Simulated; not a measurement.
# ZnAg2S2: from a guess to a relaxed structure, part 2 of 4

Where does this trial cell of ZnAg2S2 go when cell and atoms are let free?

DFT PBE, scalar-relativistic, plane waves, PAW. Earlier steps stand in the parts before.

## Step 4: Coarse relaxation

The input, input.yaml:

```yaml
crystal:
  lattice:
    - [3.82320583, 0.0, 0.0]
    - [-1.91160291, 3.31099337, 0.0]
    - [0.0, 0.0, 6.56667328]
  atoms:
    - { symbol: Zn, position: [0.0, 0.0, 0.0] }
    - { symbol: Ag, position: [0.66666667, 0.33333333, 0.35000899] }
    - { symbol: Ag, position: [0.33333333, 0.66666667, 0.64999101] }
    - { symbol: S, position: [0.33333333, 0.66666667, 0.27008] }
    - { symbol: S, position: [0.66666667, 0.33333333, 0.72992] }
basis:
  ecutwfc: 420
kpoints:
  mp_grid: { grid: [6, 6, 4] }
hamiltonian:
  xc: pbe
scf:
  occupations: { method: gaussian, width: 0.1 }
  lower_state_search: "off"
output:
  forces: true
  stress: true
  eigenvalues: true
relax:
  adjacent_minimum: "off"
  f_tol: 0.04
  max_steps: 70
  cell: { stress_tol: 0.4 }
```

Run with:

```
$ dft run input.yaml --threads 1 --pin off --max-ram 2560MiB --backend cpu --events-out ev --progress --plain --runs-dir out
```

The program printed:

```text
Warning: RAYON_NUM_THREADS=1 ignored (pool sized by the plan → 1); use --threads N
Engine: dft, aarch64-unknown-linux-gnu
Pseudopotentials: kind: paw
Pseudopotential: Zn, paw, valence charge 12, recommended cutoff 420 eV (normal), Zn.paw
Pseudopotential: Ag, paw, valence charge 19, recommended cutoff 420 eV (normal), Ag.paw
Pseudopotential: S, paw, valence charge 6, recommended cutoff 420 eV (normal), S.paw
Functional definition: PBE
  parameter kappa = 0.804
  parameter beta = 0.06672455060314922
  exchange = pbe_x(kappa = kappa, mu = beta*pi^2/3)
  correlation = pbe_c(beta = beta)
Crystal: 5 atoms, lattice volume = 83.125 Å³
Basis set: ecut = 420 eV, 1629 PW (Γ), exchange–correlation on 54×54×90 points (8 copies of the dense FFT grid, shifted against one another)
Bands: 38, of which v1, the nominal top of the filled ones, is band 31 counted from 1 (30 counted from 0)
Symmetry: 12 space group operations
Space group: P-3m1 (ITA 164), of the structure as read, at distance tolerance 4.4e-5 Å
k-points: 24 of 144
Non-local potential: Zn, projectors of the file, l = 0: 2, l = 1: 2, l = 2: 3, l = 3: 1
Non-local potential: Ag, projectors of the file, l = 0: 3, l = 1: 2, l = 2: 2, l = 3: 1
Non-local potential: S, projectors of the file, l = 0: 2, l = 1: 2, l = 2: 2
PAW form: soft (Blöchl's): semilocal exchange-correlation on the pseudo side does not see the compensation charge
PAW one-centre angular grid: Zn, 590 points (default); XC on 64 Gauss nodes
PAW one-centre angular grid: Ag, 590 points (default); XC on 64 Gauss nodes
PAW one-centre angular grid: S, 110 points (default); XC on 64 Gauss nodes
Initial density: superposition of atomic densities (neutral atoms: chi_scale 0, normalization atom), corrected by the library's trained network
Initial wavefunctions: pseudopotential atomic-orbital guess
Functional: x = pbe(κ = 0.804, μ = 0.2195149727645171), c = pbe(β = 0.06672455060314922)
SCF iter   1: F=—  HF=-20302.027661 eV  |F-HF|=—  |Δ(HF+E_count)|=         —  Δρ=3.46e-3  dr2=1.75e-2  ethr=1.77e-3  ⟨swp⟩=5.5  Hψ=3513  notcnv=0  defer=2
preconditioner: auto → Resta (q_TF=auto, 2.598 Å⁻¹)  ε∞=7.8  [insulator: Δε(μ)=0.119 eV  Ē_g=10.563 eV  σ=0.100 eV  W_gap=0.57  n_scr=22 (ndim 8)  ℏωp=27.6 eV  f_vac=0.010  D(μ)=1.57/eV (n_scr^D=2)  ε∞_Penn≈7.8]
SCF iter   2: F=—  HF=-20302.025449 eV  |F-HF|=—  |Δ(HF+E_count)|=   2.21e-3  Δρ=1.43e-3  dr2=2.99e-3  ethr=2.82e-5  ⟨swp⟩=2.3  Hψ=1466  notcnv=0  defer=8
SCF iter   3: F=—  HF=-20302.025329 eV  |F-HF|=—  |Δ(HF+E_count)|=   1.20e-4  Δρ=5.18e-4  dr2=3.55e-4  ethr=4.83e-6  ⟨swp⟩=1.5  Hψ=903  notcnv=0  defer=8
SCF iter   4: F=—  HF=-20302.025324 eV  |F-HF|=—  |Δ(HF+E_count)|=   5.13e-6  Δρ=1.24e-4  dr2=1.71e-5  ethr=5.72e-7  ⟨swp⟩=2.2  Hψ=1185  notcnv=0  defer=8
SCF iter   5: F=—  HF=-20302.025302 eV  |F-HF|=—  |Δ(HF+E_count)|=   2.26e-5  Δρ=6.59e-5  dr2=2.94e-6  ethr=2.77e-8  ⟨swp⟩=2.0  Hψ=1364  notcnv=0  defer=8
SCF iter   6: F=—  HF=-20302.025302 eV  |F-HF|=—  |Δ(HF+E_count)|=   1.84e-7  Δρ=3.62e-5  dr2=1.01e-6  ethr=4.75e-9  ⟨swp⟩=2.0  Hψ=1362  notcnv=0  defer=8
SCF iter   7: F=—  HF=-20302.025302 eV  |F-HF|=—  |Δ(HF+E_count)|=   1.26e-7  Δρ=1.14e-5  dr2=1.39e-7  ethr=1.62e-9  ⟨swp⟩=2.0  Hψ=1309  notcnv=0  defer=8
SCF iter   8: F=-20302.025302 eV  HF=-20302.025302 eV  |F-HF|=2.10e-9  |Δ(HF+E_count)|=   8.98e-8  Δρ=2.05e-6  dr2=5.34e-9  ethr=1.61e-10  ⟨swp⟩=8.2  Hψ=3898  notcnv=0
SCF 1 converged in 8 iterations: F = -20302.025302 eV  dr2 = 5.34e-9
relax step   1: F+E_penalty+E_count = -20302.02530207 eV  Δ(F+E_penalty+E_count) = +0.000e0 eV  max|allowed force component| = 3.641e0 eV/Å  Δτ_max = 0.0000 Å  P = +27.641 GPa  Ω = 83.125 Å³  (8 SCF iters, dr2 threshold 1.00e-7 eV, accepted)
Crystal: 5 atoms, lattice volume = 91.938 Å³
Basis set: ecut = 420 eV, 1787 PW (Γ), exchange–correlation on 54×54×90 points (8 copies of the dense FFT grid, shifted against one another)
Initial density: handed on by an earlier stage of this run
Initial wavefunctions: those handed on with the density
iter 1 solved again at ethr=7.35e-4 eV; its pass at ethr=3.10e-3 eV (dr2=4.56e-1 eV) is discarded
SCF iter   1: F=—  HF=-20303.994651 eV  |F-HF|=—  |Δ(HF+E_count)|=         —  Δρ=1.59e-2  dr2=4.58e-1  ethr=7.35e-4  ⟨swp⟩=1.1  Hψ=4931  notcnv=0
preconditioner: auto → LDOS  [metal: Δε(μ)=0.038 eV  Ē_g=9.931 eV  σ=0.100 eV  W_gap=0.21  n_scr=22 (ndim 8)  ℏωp=26.3 eV  f_vac=0.027  D(μ)=0.97/eV (n_scr^D=2)  β→1.0]
SCF iter   2: F=—  HF=-20303.953715 eV  |F-HF|=—  |Δ(HF+E_count)|=   4.09e-2  Δρ=1.51e-2  dr2=3.14e-1  ethr=7.35e-4  ⟨swp⟩=3.8  Hψ=1884  notcnv=0
SCF iter   3: F=—  HF=-20303.892108 eV  |F-HF|=—  |Δ(HF+E_count)|=   6.16e-2  Δρ=2.65e-3  dr2=1.39e-2  ethr=5.06e-4  ⟨swp⟩=2.5  Hψ=1658  notcnv=0  defer=38
SCF iter   4: F=—  HF=-20303.889304 eV  |F-HF|=—  |Δ(HF+E_count)|=   2.80e-3  Δρ=1.09e-3  dr2=7.23e-4  ethr=2.24e-5  ⟨swp⟩=2.0  Hψ=1389  notcnv=0  defer=38
SCF iter   5: F=—  HF=-20303.889029 eV  |F-HF|=—  |Δ(HF+E_count)|=   2.75e-4  Δρ=2.01e-4  dr2=2.37e-5  ethr=1.17e-6  ⟨swp⟩=2.0  Hψ=1708  notcnv=0  defer=38
SCF iter   6: F=—  HF=-20303.889051 eV  |F-HF|=—  |Δ(HF+E_count)|=   2.28e-5  Δρ=6.19e-5  dr2=2.02e-6  ethr=3.83e-8  ⟨swp⟩=2.3  Hψ=1518  notcnv=0  defer=38
SCF iter   7: F=-20303.889052 eV  HF=-20303.889052 eV  |F-HF|=2.77e-7  |Δ(HF+E_count)|=   1.09e-6  Δρ=2.45e-5  dr2=4.64e-7  ethr=8.06e-10  ⟨swp⟩=10.0  Hψ=4849  notcnv=0
SCF 2 converged in 7 iterations: F = -20303.889052 eV  dr2 = 4.64e-7
relax step   2: F+E_penalty+E_count = -20303.88905218 eV  Δ(F+E_penalty+E_count) = -1.864e0 eV  max|allowed force component| = 1.760e0 eV/Å  Δτ_max = 0.1556 Å  P = +7.734 GPa  Ω = 91.938 Å³  energy of the carried Pulay correction = -3.430e-3 eV  (7 SCF iters, dr2 threshold 5.00e-7 eV, accepted)
Crystal: 5 atoms, lattice volume = 93.502 Å³
Basis set: ecut = 420 eV, 1811 PW (Γ), exchange–correlation on 54×54×90 points (8 copies of the dense FFT grid, shifted against one another)
iter 1 solved again at ethr=2.26e-4 eV; its pass at ethr=3.10e-3 eV (dr2=1.40e-1 eV) is discarded
SCF iter   1: F=—  HF=-20304.626687 eV  |F-HF|=—  |Δ(HF+E_count)|=         —  Δρ=9.07e-3  dr2=1.36e-1  ethr=2.26e-4  ⟨swp⟩=1.2  Hψ=4530  notcnv=0
preconditioner: auto → Resta (q_TF=auto, 2.548 Å⁻¹)  ε∞=8.2  [insulator: Δε(μ)=0.581 eV  Ē_g=9.716 eV  σ=0.100 eV  W_gap=0.89  n_scr=22 (ndim 8)  ℏωp=26.0 eV  f_vac=0.027  D(μ)=0.37/eV (n_scr^D=0)  ε∞_Penn≈8.2]
SCF iter   2: F=—  HF=-20304.602507 eV  |F-HF|=—  |Δ(HF+E_count)|=   2.42e-2  Δρ=3.71e-3  dr2=1.58e-2  ethr=2.19e-4  ⟨swp⟩=2.1  Hψ=1292  notcnv=0
SCF iter   3: F=—  HF=-20304.600249 eV  |F-HF|=—  |Δ(HF+E_count)|=   2.26e-3  Δρ=1.57e-3  dr2=2.84e-3  ethr=2.55e-5  ⟨swp⟩=2.0  Hψ=1222  notcnv=0
SCF iter   4: F=—  HF=-20304.600283 eV  |F-HF|=—  |Δ(HF+E_count)|=   3.38e-5  Δρ=8.09e-4  dr2=4.10e-4  ethr=4.59e-6  ⟨swp⟩=2.0  Hψ=1419  notcnv=0
SCF iter   5: F=—  HF=-20304.600181 eV  |F-HF|=—  |Δ(HF+E_count)|=   1.02e-4  Δρ=2.69e-4  dr2=9.61e-5  ethr=6.60e-7  ⟨swp⟩=2.2  Hψ=1346  notcnv=0
SCF iter   6: F=—  HF=-20304.600221 eV  |F-HF|=—  |Δ(HF+E_count)|=   4.05e-5  Δρ=9.86e-5  dr2=1.33e-5  ethr=1.55e-7  ⟨swp⟩=2.0  Hψ=1221  notcnv=0
SCF iter   7: F=—  HF=-20304.600232 eV  |F-HF|=—  |Δ(HF+E_count)|=   1.06e-5  Δρ=2.57e-5  dr2=8.81e-7  ethr=2.14e-8  ⟨swp⟩=2.0  Hψ=1416  notcnv=0
SCF iter   8: F=-20304.600233 eV  HF=-20304.600233 eV  |F-HF|=9.96e-8  |Δ(HF+E_count)|=   8.96e-7  Δρ=8.74e-6  dr2=1.00e-7  ethr=8.06e-10  ⟨swp⟩=8.6  Hψ=4234  notcnv=0
SCF 3 converged in 8 iterations: F = -20304.600233 eV  dr2 = 1.00e-7
relax step   3: F+E_penalty+E_count = -20304.60023287 eV  Δ(F+E_penalty+E_count) = -7.112e-1 eV  max|allowed force component| = 8.525e-1 eV/Å  Δτ_max = 0.1982 Å  P = +1.803 GPa  Ω = 93.502 Å³  energy of the carried Pulay correction = -4.003e-3 eV  (8 SCF iters, dr2 threshold 5.00e-7 eV, accepted)
[... 13 lines left out ...]
relax step   4: F+E_penalty+E_count = -20304.78162146 eV  Δ(F+E_penalty+E_count) = -1.814e-1 eV  max|allowed force component| = 6.138e-1 eV/Å  Δτ_max = 0.0899 Å  P = +0.124 GPa  Ω = 94.357 Å³  energy of the carried Pulay correction = -4.313e-3 eV  (8 SCF iters, dr2 threshold 5.00e-7 eV, accepted)
[... 13 lines left out ...]
relax step   5: F+E_penalty+E_count = -20304.75344146 eV  Δ(F+E_penalty+E_count) = +2.818e-2 eV  max|allowed force component| = 8.642e-1 eV/Å  Δτ_max = 0.1924 Å  P = +1.623 GPa  Ω = 91.485 Å³  energy of the carried Pulay correction = -3.262e-3 eV  (8 SCF iters, dr2 threshold 5.00e-7 eV, rejected (line search))
[... 14 lines left out ...]
relax step   6: F+E_penalty+E_count = -20304.88677462 eV  Δ(F+E_penalty+E_count) = -1.052e-1 eV  max|allowed force component| = 1.707e-1 eV/Å  Δτ_max = 0.0884 Å  P = -0.026 GPa  Ω = 93.291 Å³  energy of the carried Pulay correction = -3.927e-3 eV  (10 SCF iters, accepted)
[... 11 lines left out ...]
relax step   7: F+E_penalty+E_count = -20304.90091314 eV  Δ(F+E_penalty+E_count) = -1.414e-2 eV  max|allowed force component| = 4.776e-2 eV/Å  Δτ_max = 0.0273 Å  P = -0.184 GPa  Ω = 93.299 Å³  energy of the carried Pulay correction = -3.930e-3 eV  (6 SCF iters, dr2 threshold 5.00e-7 eV, accepted)
[... 9 lines left out ...]
relax step   8: F+E_penalty+E_count = -20304.90178909 eV  Δ(F+E_penalty+E_count) = -8.760e-4 eV  max|allowed force component| = 4.594e-3 eV/Å  Δτ_max = 0.0097 Å  P = +0.013 GPa  Ω = 92.981 Å³  energy of the carried Pulay correction = -3.814e-3 eV  (5 SCF iters, dr2 threshold 1.43e-7 eV, accepted)
Basis set: ecut = 420 eV, 1859 PW (Γ), exchange–correlation on 54×54×96 points (8 copies of the dense FFT grid, shifted against one another)
Initial wavefunctions: pseudopotential atomic-orbital guess (no wavefunctions were taken with the density)
iter 1 solved again at ethr=1.57e-7 eV; its pass at ethr=3.10e-3 eV (dr2=9.74e-5 eV) is discarded
SCF iter   1: F=—  HF=-20304.901882 eV  |F-HF|=—  |Δ(HF+E_count)|=         —  Δρ=6.86e-4  dr2=1.61e-5  ethr=1.57e-7  ⟨swp⟩=3.0  Hψ=5658  notcnv=0
preconditioner: auto → Resta (q_TF=auto, 2.550 Å⁻¹)  ε∞=8.2  [insulator: Δε(μ)=0.583 eV  Ē_g=9.712 eV  σ=0.100 eV  W_gap=0.84  n_scr=22 (ndim 8)  ℏωp=26.1 eV  f_vac=0.014  D(μ)=0.36/eV (n_scr^D=0)  ε∞_Penn≈8.2]
SCF iter   2: F=—  HF=-20304.904419 eV  |F-HF|=—  |Δ(HF+E_count)|=   2.54e-3  Δρ=3.69e-4  dr2=1.19e-5  ethr=2.60e-8  ⟨swp⟩=2.0  Hψ=1420  notcnv=0
SCF iter   3: F=—  HF=-20304.905198 eV  |F-HF|=—  |Δ(HF+E_count)|=   7.79e-4  Δρ=1.28e-4  dr2=6.21e-7  ethr=1.92e-8  ⟨swp⟩=2.0  Hψ=1178  notcnv=0
SCF iter   4: F=—  HF=-20304.905328 eV  |F-HF|=—  |Δ(HF+E_count)|=   1.30e-4  Δρ=8.29e-6  dr2=5.73e-8  ethr=1.00e-9  ⟨swp⟩=2.1  Hψ=1446  notcnv=0
SCF iter   5: F=—  HF=-20304.905328 eV  |F-HF|=—  |Δ(HF+E_count)|=   1.12e-7  Δρ=3.78e-6  dr2=7.61e-9  ethr=9.24e-11  ⟨swp⟩=2.0  Hψ=1417  notcnv=0
SCF iter   6: F=-20304.905328 eV  HF=-20304.905328 eV  |F-HF|=2.27e-8  |Δ(HF+E_count)|=   4.67e-9  Δρ=2.19e-6  dr2=1.98e-9  ethr=5.16e-12  ⟨swp⟩=4.2  Hψ=3107  notcnv=0
SCF 9 converged in 6 iterations: F = -20304.905328 eV  dr2 = 1.98e-9
relax step   9: F+E_penalty+E_count = -20304.90532784 eV  Δ(F+E_penalty+E_count) = -3.539e-3 eV  max|allowed force component| = 4.797e-3 eV/Å  Δτ_max = 0.0000 Å  P = +0.012 GPa  Ω = 92.981 Å³  stress off target by 4.49e-2 GPa  SCF on the basis re-selected at this cell (its energy is not comparable with the rows above)  (6 SCF iters)
basis re-selected at this cell: Δ(F+E_penalty+E_count) = -3.539e-3 eV, ΔP = -0.001 GPa vs the last step (what re-selecting the basis moved, of the pressure what is left beyond the Pulay correction that the steps carried, after the strain that the cell walked since its last selection, with what the two solves' SCF thresholds leave and, on support functions, any second-order correction that the steps lacked; it is no measure of the basis error at this ecutwfc). The dense FFT grid was sized anew with the basis: this SCF ran on 27×27×48 points, the steps before it on 27×27×45, so part of this shift can come from that change (see relax.cell in the input reference). This SCF's stress stands 4.49e-2 GPa from its target on what of the cell is left free (relax.cell.stress_tol is 4.00e-1 GPa) and its largest allowed force component is 4.80e-3 eV/Å (relax.f_tol is 4.00e-2 eV/Å): within both
SCF converged after 6 iterations
Free energy (F): -20304.905328 eV
Harris-Foulkes:  -20304.905328 eV  (|F-HF|=2.27e-8)
Internal energy: -20304.903515 eV  (E = F + TS)
E sigma→0 (E₀):  -20304.904421 eV
Entropy (-TS):   -0.001813 eV (-0.363 meV/atom)
Fermi energy:    10.180605 eV
--- Per-component energies (eV) ---
  E_band       = -609.158884
  E_kinetic    = 1397.981577
  E_local      = -8077.414452  (includes V_loc(G=0)·N_el)
  E_nonlocal   = 837.692137
  E_hartree    = 3582.493796
  E_xc         = -697.950546
  E_vxc        = -692.499181  (∫ρ·V_xc dr)
  E_paw        = -10838.701722  (= ΣΔE_a)
  E_vpaw       = -1239.908949  (= ΣTr[D̂ρ^β])
  E_aug_tail   = 0.000250  (compensation charges beyond the density's cutoff)
  E_ewald      = -6509.004555
  E_smearing   = -0.001813  (= −TS)
  E_closure    = -0.000000  (closes the sum)
  Σ components = -20304.905328   (vs F -20304.905328, Δ=0.00e0)
--- Forces (eV/Å), atoms counted from 1 ---
  atom   1  Zn     0.00000000     0.00000000     0.00000000
  atom   2  Ag     0.00000000     0.00000000     0.00479749
  atom   3  Ag     0.00000000     0.00000000    -0.00479749
  atom   4  S      0.00000000     0.00000000    -0.00296272
  atom   5  S     -0.00000000     0.00000000     0.00296272
  max |Σ_I F_I| component: 4.63e-17 eV/Å
--- Stress (GPa, compression-positive) ---
       -0.004393      -0.000000      -0.000000
       -0.000000      -0.004393       0.000000
       -0.000000       0.000000       0.044932
  P = ⅓ Tr σ = 0.0120 GPa (0.120 kbar)
--- Band table (eV; the first three rows and the last of 24) ---
  k-point 0: bands = ["-80.9286", "-80.9146", "-44.4803", "-44.4392", "-44.4392", "-44.4251", "-44.3895", "-44.3895", "-3.1802", "-2.1585", "3.4600", "3.5345", "3.5345", "3.7873", "3.7873", "4.6607", "5.3904", "5.4492", "5.4492", "5.7262", "5.7262", "6.4332", "6.4332", "7.3059", "7.4244", "7.4244", "9.2947", "9.4096", "9.6753", "9.6753", "9.9265", "9.9265", "13.3008", "13.8390", "16.0948", "16.0948", "17.9631", "17.9631"]
  k-point 1: bands = ["-80.9286", "-80.9146", "-44.4802", "-44.4392", "-44.4392", "-44.4251", "-44.3895", "-44.3895", "-3.1322", "-2.2319", "3.4984", "3.5296", "3.5296", "3.7888", "3.7888", "4.6487", "5.4781", "5.4781", "5.5676", "5.7127", "5.7127", "6.4122", "6.4122", "7.3064", "7.4289", "7.4289", "8.2095", "9.7158", "9.7158", "9.9078", "9.9078", "10.6933", "12.9571", "13.6707", "15.7940", "15.7940", "17.5769", "18.2940"]
  k-point 2: bands = ["-80.9286", "-80.9146", "-44.4802", "-44.4392", "-44.4392", "-44.4251", "-44.3895", "-44.3895", "-3.0758", "-2.3132", "3.5249", "3.5249", "3.5345", "3.7903", "3.7903", "4.6429", "5.5110", "5.5110", "5.6956", "5.6956", "5.7848", "6.3912", "6.3912", "7.3400", "7.4327", "7.4327", "7.6384", "9.7731", "9.7731", "9.8730", "9.8730", "11.8837", "12.1236", "13.4894", "15.5653", "15.5653", "17.3879", "18.4647"]
  k-point 23: bands = ["-80.9216", "-80.9216", "-44.4733", "-44.4733", "-44.4491", "-44.3952", "-44.3952", "-44.3829", "-2.0517", "-2.0517", "3.6426", "3.6426", "3.7629", "3.7629", "3.7759", "4.4784", "5.1960", "5.1960", "5.3121", "6.1115", "6.3678", "6.3678", "6.9559", "6.9559", "7.0150", "7.1136", "7.1136", "7.2536", "7.9317", "9.1267", "9.1267", "13.0197", "13.0197", "13.5831", "14.3903", "17.3797", "17.5055", "17.5055"]
--- Relaxed structure (8 steps of the walk, 7 accepted, 1 SCFs on fresh bases) ---
  F+E_penalty+E_count = -20304.90532784 eV   max|allowed force component| = 4.797e-3 eV/Å   (the final SCF, on the basis selected at the relaxed cell)
  cell:  # Å, volume = 92.9809 Å³
    - [3.8940417597995953, -2.940236836243892e-9, -5.834780850497379e-33]
    - [-1.9470208773534783, 3.3723390888540288, -2.8479780348796494e-33]
    - [-1.1953618213030638e-32, -1.497220867086666e-32, 7.0804663902227825]
  atoms:
    - { symbol: Zn, position: [-3.19395528674114e-34, -3.4997588950818505e-34, 1.6906932586497693e-18] }
    - { symbol: Ag, position: [0.6666666666666666, 0.33333333333333337, 0.38246085779347233] }
    - { symbol: Ag, position: [0.3333333333333333, 0.6666666666666667, 0.6175391422065277] }
    - { symbol: S, position: [0.3333333333333333, 0.6666666666666667, 0.1907704531071212] }
    - { symbol: S, position: [0.6666666666666666, 0.33333333333333337, 0.8092295468928787] }
```

It took 46 s on 1 thread of Arm Neoverse V1, shared host; peak memory 0.39 GiB.

Relaxation path:

```csv
step,energy from step 1 (eV/cell),largest force component (eV/Å),pressure (GPa),volume (Å³)
1,0.0000,3.6413,27.64,83.12
2,-1.8638,1.7604,7.73,91.94
3,-2.5749,0.8525,1.80,93.50
4,-2.7563,0.6138,0.12,94.36
5,-2.7281,0.8642,1.62,91.48
6,-2.8615,0.1707,-0.03,93.29
7,-2.8756,0.0478,-0.18,93.30
8,-2.8765,0.0046,0.01,92.98
9,-2.8800,0.0048,0.01,92.98
```

Step 1 is the start. Step 9 repeats the geometry before it on a plane-wave basis chosen anew for that cell, so its energy need not be comparable with the rows above. Step 5 was tried and not accepted.

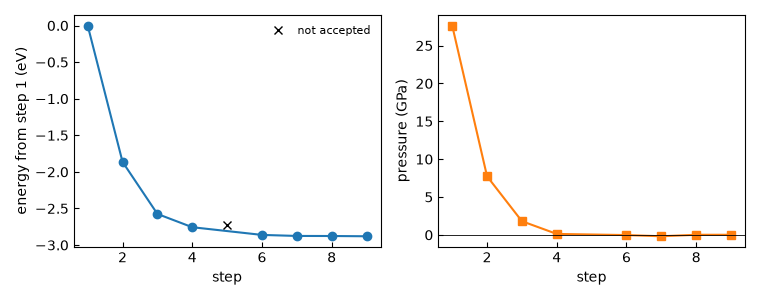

Energy and pressure along the relaxation.

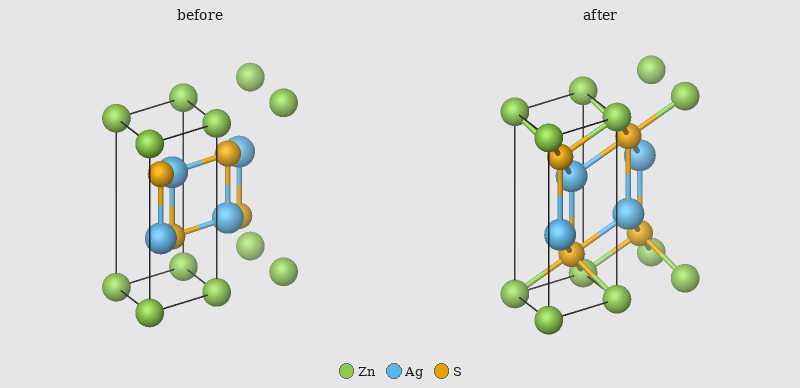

The structure before (left) and after (right) the relaxation, drawn at the same scale.

|  | before | after | change |
| --- | --- | --- | --- |
| a (Å) | 3.823 | 3.894 | +1.9 % |
| b (Å) | 3.823 | 3.894 | +1.9 % |
| c (Å) | 6.567 | 7.080 | +7.8 % |
| volume (Å³/atom) | 16.62 | 18.60 | +11.9 % |
| shortest distance (Å) | 2.269 | 2.623 | +15.6 % |
| space group (0.01 Å) | P-3m1 | P-3m1 | same |

Forces and stress were held to the start's 12 operations: a distortion of lower symmetry was not tested.

## Step 5: Spin check on a coarse mesh

The input, input.yaml:

```yaml
crystal:
  lattice:
    - [3.8940417598, 0.0, 0.0]
    - [-1.9470208799, 3.3723390874, 0.0]
    - [0.0, 0.0, 7.0804663902]
  atoms:
    - { symbol: Zn, position: [0.0, 0.0, 0.0] }
    - { symbol: Ag, position: [0.6666666667, 0.3333333333, 0.3824608578], spin: 1.0 }
    - { symbol: Ag, position: [0.3333333333, 0.6666666667, 0.6175391422], spin: 1.0 }
    - { symbol: S, position: [0.3333333333, 0.6666666667, 0.1907704531] }
    - { symbol: S, position: [0.6666666667, 0.3333333333, 0.8092295469] }
basis:
  ecutwfc: 420
kpoints:
  mp_grid: { grid: [6, 6, 4] }
hamiltonian:
  xc: pbe
scf:
  occupations: { method: gaussian, width: 0.1 }
  lower_state_search: "off"
output:
  forces: true
  stress: true
  eigenvalues: true
  populations: true
magnetization:
  spin_polarized: true
```

Run with:

```
$ dft run input.yaml --threads 1 --pin off --max-ram 2560MiB --backend cpu --events-out ev --progress --plain --runs-dir out
```

The program printed, shortened:

```text
[...]
SCF converged after 16 iterations
Magnetization: -0.0000 μB (31.0000 up, 31.0000 down)
Absolute magnetization: 0.0000 μB (∫|ρ↑−ρ↓|, with the PAW one-centre terms)
Spin contamination: 0.0000 ħ² per cell (⟨S²⟩ above its minimum at these occupations)
[...]
        0.000000      -0.004371      -0.000000
        0.000000      -0.000000       0.044952
  P = ⅓ Tr σ = 0.0121 GPa (0.121 kbar)
--- Band table (eV; the first three rows and the last of 48) ---
[...]
--- Löwdin populations: 5 sites ---
  site symbol       q [e]    m [muB]
     0     Zn     10.7713     0.0000
     1     Ag     18.5088     0.0000
     2     Ag     18.5088     0.0000
     3      S      6.8913    -0.0000
     4      S      6.8913    -0.0000
  spilling = 0.006911 (of n_electrons = 62.000000)
```

It took 18 s on 1 thread of Arm Neoverse V1, shared host; peak memory 0.43 GiB.

Site by site:

```
atom  Löwdin electrons
 Zn1             10.77
 Ag2             18.51
 Ag3             18.51
  S4              6.89
  S5              6.89
```

The Löwdin counts miss 0.43 of the 62 electrons, which the atomic orbitals do not span, so they are no charges.

The same cell is solved with trial moments on Ag. The largest site moment that stays is 0.00 μB and the cell's total 0.00 μB. The workflow keeps spin only above 0.25 μB on a site, so the next run goes without spin.

(Continued in part 3 of 4.)
